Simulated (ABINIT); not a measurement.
# Infrared lines of CsH

CsH in the cubic space group Fm3̄m, a = 6.095 Å. Zone-centre modes computed with LDA in ABINIT (a plane-wave cutoff of 844 eV and 6 × 6 × 6 k-points), at the computed lattice constants. Each line is drawn with a width of 6 cm⁻¹, chosen for the plot; the lines are those of transverse modes, and the longitudinal ones of polar modes lie higher.

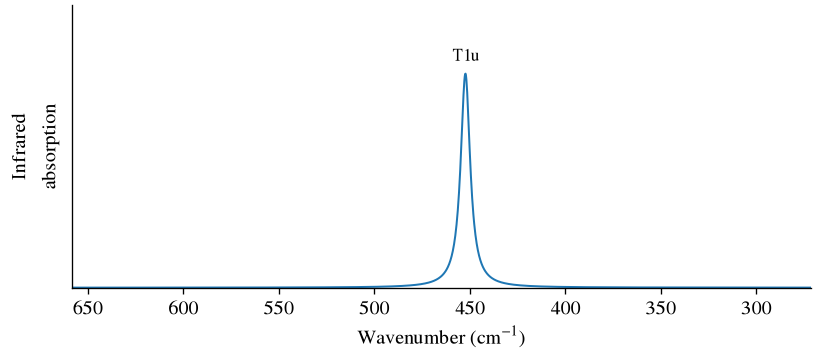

With two atoms in the primitive cell there are 3 optical modes. The two transverse ones lie at 452.2 cm⁻¹; the longitudinal one is lifted by its electric field. The vibrations raise the dielectric constant from 3.64 (electrons alone) to 9.33. By the Lyddane–Sachs–Teller relation the longitudinal partner of the single infrared mode then lies at 724 cm⁻¹.

Measured cost: 0.52 s on 1 thread of Arm Neoverse V2, shared host (ABINIT, zone-centre analysis, LDA, CsH, 2 atoms, k-mesh 6×6×6, cutoff 31 Ha). The earlier runs whose files it reads are not counted.
